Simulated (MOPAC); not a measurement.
**CH2N2 (cyanamide) at PM6-D3H4**

What is the adiabatic ionisation energy of CH2N2 (cyanamide) at PM6-D3H4? 

The results are computed with MOPAC 23.2.5.

1 further run of the same task is left out (set aside as unsound or not needed).

**Experimental background.**

NIST CCCBDB quotes, for the gas: dipole moment 4.32 D.

How close the calculation comes is told below.

## (1) Starting point

The species is CH2N2 (5 atoms), meant as a singlet with charge 0. As SMILES, `N#CN`. All atoms were displaced at random from a relaxed shape. The run starts from this shape.

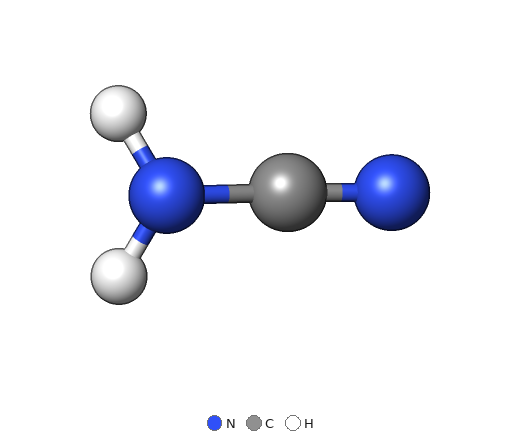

The structure, seen from a chosen angle (nitrogen blue, carbon grey, hydrogen white).

## (2) A geometry optimisation at PM6-D3H4

run.mop reads:

```
CYCLES=300 SINGLET PRECISE GNORM=0.05 DISP MULLIK PM6-D3H4 THREADS=1 AUX(PRECISION=6)
CH2N2
N#CN
N      0.461827 +1    -1.259755 +1     1.320447 +1
C      0.197605 +1    -0.522267 +1     0.511858 +1
N     -0.023919 +1     0.326946 +1    -0.497212 +1
H     -0.902629 +1     0.204595 +1    -0.976750 +1
H      0.273421 +1     1.279518 +1    -0.338653 +1
```

Launch:

```sh
mopac run.mop
```

run.out:

```text
MOPAC v23.2.5
PM6-D3H4 CALCULATION RESULTS
[...]
 *  GNORM      - EXIT WHEN GRADIENT NORM DROPS BELOW 0.050
[...]
           Empirical Formula: C H2 N2  =     5 atoms
      MOLECULAR POINT GROUP   :   Cs
[...]
 CYCLE:     1 TIME:   0.008 TIME LEFT:  2.00D  GRAD.:   141.767 HEAT:  40.85924
[...]
 CYCLE:    16 TIME:   0.000 TIME LEFT:  2.00D  GRAD.:     0.025 HEAT:  37.57967
[...]
     SCF FIELD WAS ACHIEVED
[...]
                              SUM =         37.57967 KCAL/MOL = FINAL HEAT OF FORMATION
          TOTAL ENERGY            =       -507.78822 EV
          ELECTRONIC ENERGY       =      -1210.34125 EV
          CORE-CORE REPULSION     =        702.55303 EV
          COSMO AREA              =         76.57 SQUARE ANGSTROMS
          COSMO VOLUME            =         57.67 CUBIC ANGSTROMS
          GRADIENT NORM           =          0.02546          =       0.01139 PER ATOM
          IONIZATION POTENTIAL    =         10.647887 EV
          HOMO LUMO ENERGIES (EV) =        -10.648  1.039
          NO. OF FILLED LEVELS    =          8
          MOLECULAR WEIGHT        =         42.0402         POINT GROUP:  Cs
[...]
                             CARTESIAN COORDINATES
   1    N        0.463819904    -1.287714240     1.348990797
   2    C        0.204910935    -0.518874845     0.518244047
   3    N       -0.015000171     0.338097768    -0.535666765
   4    H       -0.940761872     0.223024275    -0.969233894
   5    H        0.245655823     1.312034577    -0.331267583
           Empirical Formula: C H2 N2  =     5 atoms
      MOLECULAR POINT GROUP   :   Cs
[...]
              NET ATOMIC CHARGES AND DIPOLE CONTRIBUTIONS
  ATOM NO.   TYPE          CHARGE      No. of ELECS.   s-Pop       p-Pop
    1          N          -0.234484        5.2345     1.81763     3.41685
    2          C           0.143280        3.8567     1.09593     2.76079
    3          N          -0.432183        5.4322     1.51788     3.91430
    4          H           0.261695        0.7383     0.73831
    5          H           0.261693        0.7383     0.73831
 DIPOLE           X         Y         Z       TOTAL
 POINT-CHG.    -1.224     2.321    -1.685     3.119
 HYBRID        -0.720     0.866    -0.138     1.135
 SUM           -1.944     3.187    -1.824     4.155
[...]
 * JOB ENDED NORMALLY *
[...]
```

Run time: 0.06 s. Hardware: 1 thread of Arm Neoverse N1, shared host.

Step by step:

| step | energy from the first frame kept (eV) | largest force (eV/Å) |
| --- | --- | --- |
| 0 | 0.0000 | 5.1214 |
| 1 | -0.0397 | 5.0621 |
| 2 | -0.1068 | 1.8524 |
| 3 | -0.1135 | 2.1173 |
| 4 | -0.1367 | 0.5075 |
| 5 | -0.1387 | 0.2629 |
| 6 | -0.1400 | 0.1754 |
| 7 | -0.1411 | 0.1169 |
| 8 | -0.1420 | 0.0705 |
| 9 | -0.1421 | 0.0275 |
| 10 | -0.1422 | 0.0175 |
| 11 | -0.1422 | 0.0109 |
| 12 | -0.1422 | 0.0057 |
| 13 | -0.1422 | 0.0029 |
| 14 | -0.1422 | 0.0018 |
| 15 | -0.1422 | 0.0006 |

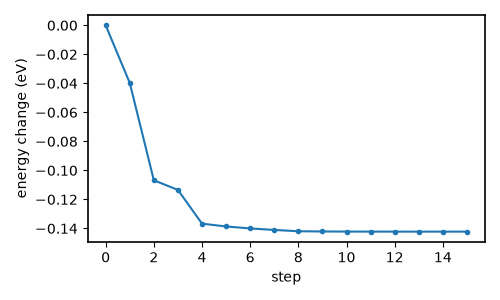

Energy along the run.

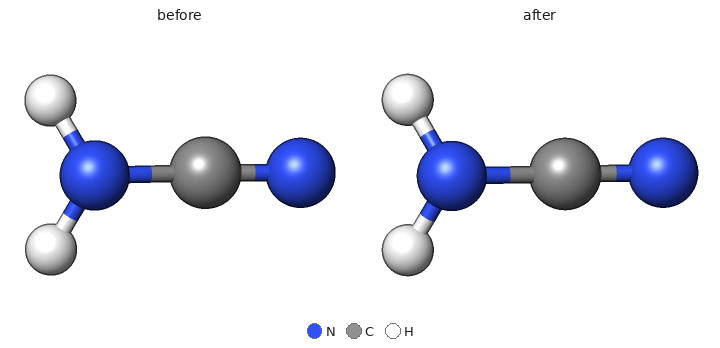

Before and after, at one scale.

After the run. Bond lengths: N1–C2 1.161 Å, C2–N3 1.376 Å, N3–H4 1.029 Å, N3–H5 1.029 Å. Angles: N1–C2–N3 174.8°, C2–N3–H4 113.4°, C2–N3–H5 113.4°, H4–N3–H5 114.7°.

## (3) The doublet cation: a structure relaxation at PM6-D3H4

input.mop reads:

```
PM6-D3H4 DISP CHARGE=1 CYCLES=300 GNORM=0.05 AUX(PRECISION=9) THREADS=1
CH2N2 optimise

N      0.463820 +1    -1.287714 +1     1.348991 +1
C      0.204911 +1    -0.518875 +1     0.518244 +1
N     -0.015000 +1     0.338098 +1    -0.535667 +1
H     -0.940762 +1     0.223024 +1    -0.969234 +1
H      0.245656 +1     1.312035 +1    -0.331268 +1
```

Launch:

```sh
mopac input.mop
```

input.out:

```text
MOPAC v23.2.5
PM6-D3H4 CALCULATION RESULTS
[...]
 *  GNORM      - EXIT WHEN GRADIENT NORM DROPS BELOW 0.050
[...]
           Empirical Formula: C H2 N2  =     5 atoms
      MOLECULAR POINT GROUP   :   Cs
[...]
 CYCLE:     1 TIME:   0.008 TIME LEFT:  2.00D  GRAD.:    89.017 HEAT:  273.6793
[...]
 CYCLE:    25 TIME:   0.000 TIME LEFT:  2.00D  GRAD.:     0.058 HEAT:  265.0923
[...]
     SCF FIELD WAS ACHIEVED
[...]
                              SUM =        265.09225 KCAL/MOL = FINAL HEAT OF FORMATION
          TOTAL ENERGY            =       -497.89575 EV
          ELECTRONIC ENERGY       =      -1198.36396 EV
          CORE-CORE REPULSION     =        700.46821 EV
          COSMO AREA              =         76.79 SQUARE ANGSTROMS
          COSMO VOLUME            =         57.61 CUBIC ANGSTROMS
          GRADIENT NORM           =          0.05815          =       0.02601 PER ATOM
          IONIZATION POTENTIAL    =         19.233797 EV
          ALPHA SOMO LUMO (EV)    =        -19.396 -6.332
          BETA  SOMO LUMO (EV)    =        -19.234 -9.350
          NO. OF ALPHA ELECTRONS  =          8
          NO. OF BETA  ELECTRONS  =          7
          MOLECULAR WEIGHT        =         42.0402         POINT GROUP:  C2v
[...]
                             CARTESIAN COORDINATES
   1    N        0.480716132    -1.304147427     1.345790317
   2    C        0.209022216    -0.520613475     0.513044197
   3    N       -0.103188132     0.380275558    -0.443634254
   4    H       -0.848480527     0.156767585    -1.135266373
   5    H        0.404948627     1.288322344    -0.478438678
           Empirical Formula: C H2 N2  =     5 atoms
      MOLECULAR POINT GROUP   :   C2v
[...]
              NET ATOMIC CHARGES AND DIPOLE CONTRIBUTIONS
  ATOM NO.   TYPE          CHARGE      No. of ELECS.   s-Pop       p-Pop
    1          N           0.232594        4.7674     1.81165     2.95576
    2          C          -0.037422        4.0374     1.09034     2.94708
    3          N           0.164314        4.8357     1.41345     3.42224
    4          H           0.320246        0.6798     0.67975
    5          H           0.320267        0.6797     0.67973
 DIPOLE           X         Y         Z       TOTAL
 POINT-CHG.    -1.104     3.186    -3.383     4.777
 HYBRID        -0.240     0.693    -0.736     1.039
 SUM           -1.344     3.879    -4.119     5.815
[...]
                    (S**2)  =    0.818326
[...]
 * JOB ENDED NORMALLY *
[...]
```

It took 0.08 s on 1 thread of Arm Neoverse N1, shared host.

Steps, from the record of the run:

| step | energy from the first frame kept (eV) | largest force (eV/Å) |
| --- | --- | --- |
| 0 | 0.0000 | 2.7980 |
| 1 | -0.0839 | 2.7945 |
| 2 | -0.2176 | 1.7308 |
| 3 | -0.2490 | 2.4179 |
| 4 | -0.3285 | 0.5463 |
| 5 | -0.3468 | 0.5565 |
| 6 | -0.3625 | 0.4158 |
| 7 | -0.3694 | 0.1820 |
| 8 | -0.3707 | 0.0826 |
| 9 | -0.3718 | 0.0937 |
| 10 | -0.3721 | 0.0485 |
| 11 | -0.3723 | 0.0256 |
| 12 | -0.3724 | 0.0051 |
| 13 | -0.3724 | 0.0025 |
| 14 | -0.3724 | 0.0021 |
| 15 | -0.3724 | 0.0018 |
| 16 | -0.3724 | 0.0021 |
| 17 | -0.3724 | 0.0019 |
| 18 | -0.3724 | 0.0021 |
| 19 | -0.3724 | 0.0018 |
| 20 | -0.3724 | 0.0031 |
| 21 | -0.3724 | 0.0017 |
| 22 | -0.3724 | 0.0021 |
| 23 | -0.3724 | 0.0020 |
| 24 | -0.3724 | 0.0019 |

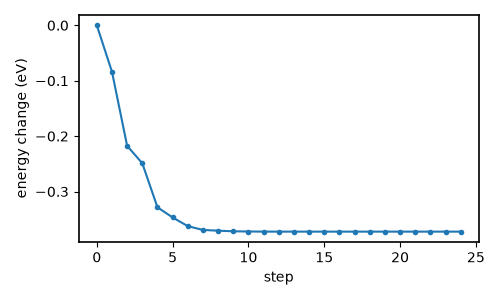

Energy along the run.

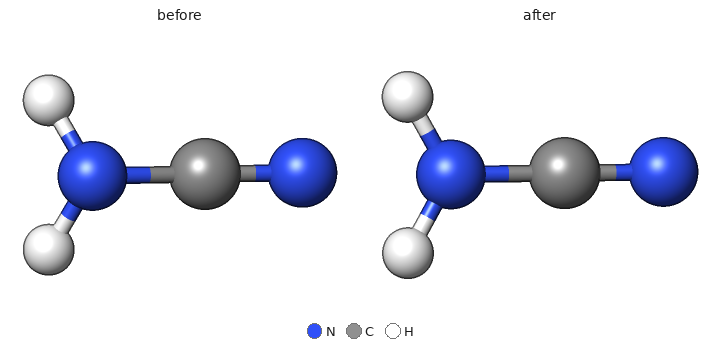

Before and after, at one scale.

After the run. Bond lengths: N1–C2 1.175 Å, C2–N3 1.351 Å, N3–H4 1.041 Å, N3–H5 1.041 Å. Angles: N1–C2–N3 180.0°, C2–N3–H4 119.5°, C2–N3–H5 119.5°, H4–N3–H5 121.0°.

## (4) What came out

Level: PM6-D3H4.

| quantity | value |
| --- | --- |
| run 1, PM6-D3H4: total energy at the end | -18.66087 Eh |
| run 1, PM6-D3H4: dipole moment | 4.15 D |
| run 1, PM6-D3H4: HOMO energy | -10.65 eV |
| run 1, PM6-D3H4: LUMO energy | 1.04 eV |
| run 1, PM6-D3H4: HOMO–LUMO gap | 11.69 eV |
| run 1, PM6-D3H4: dispersion energy | -0.60 kJ/mol |
| run 1, PM6-D3H4: heat of formation | 37.6 kcal/mol |
| doublet cation: total energy at the end | -18.29733 Eh |
| doublet cation: HOMO energy (over α and β) | -19.23 eV |
| doublet cation: LUMO energy (over α and β) | -9.35 eV |
| doublet cation: dispersion energy | -0.61 kJ/mol |
| doublet cation: heat of formation | 265.1 kcal/mol |
| doublet cation: ⟨S²⟩ | 0.818 |
| adiabatic ionisation energy (to the doublet cation, no zero-point term) | 9.866 eV |

**Reading.** The adiabatic ionisation energy (to the doublet cation, no zero-point term) is 9.87 eV (228 kcal/mol). The optimisation (run 1, PM6-D3H4) took 15 steps and changed the energy by -0.142 eV. The measured dipole moment is 4.32 D (NIST CCCBDB); the computed value is 0.17 D (4 %) too low. The optimisation (doublet cation) took 24 steps and changed the energy by -0.372 eV.
